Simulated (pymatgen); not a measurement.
# Powder pattern of Ga

Gallium (space group Cmce, No. 64), a = 4.523 Å, b = 7.661 Å and c = 4.524 Å. What is shown is a simulation from the crystal structure: Cu Kα₁ radiation (1.5406 Å), from 5° to 40°, kinematic theory, the atoms at rest. Lines under 1 % of the strongest are left out.

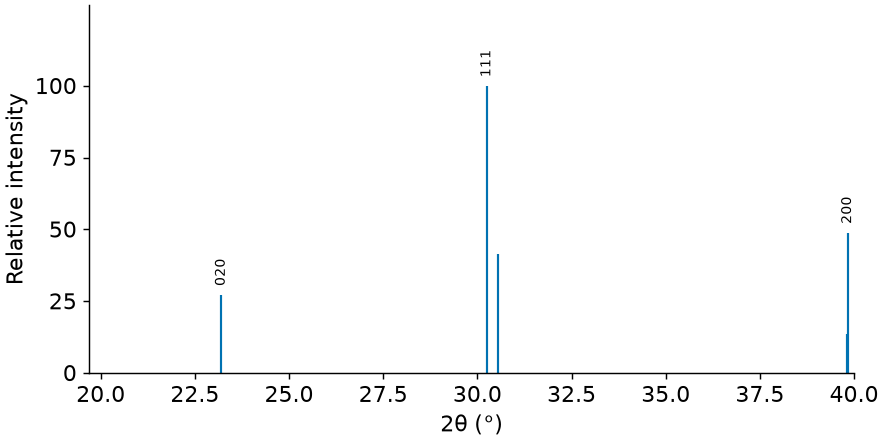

(111) dominates at 2θ = 30.25° (d = 2.952 Å). The next strongest, (200) at 39.83°, reaches 49 % of it. (002) and (200) lie only 0.010° apart near 39.8°, so a laboratory diffractometer would show them as one peak. Four lines reach a fifth of the strongest: (020), (111), (021) and (200). Towards low angles the pattern ends with (020) at 23.20°, from planes 3.830 Å apart.

| 2θ (°) | d (Å) | hkl | planes | relative intensity |
| --- | --- | --- | --- | --- |
| 23.20 | 3.830 | 020 | 2 | 27 |
| 30.25 | 2.952 | 111 | 8 | 100 |
| 30.55 | 2.923 | 021 | 4 | 41 |
| 39.82 | 2.262 | 002 | 2 | 13 |
| 39.83 | 2.261 | 200 | 2 | 49 |

Run time: 3 s on 1 thread of Arm Neoverse N1, shared host (pymatgen, X-ray powder pattern, Ga).
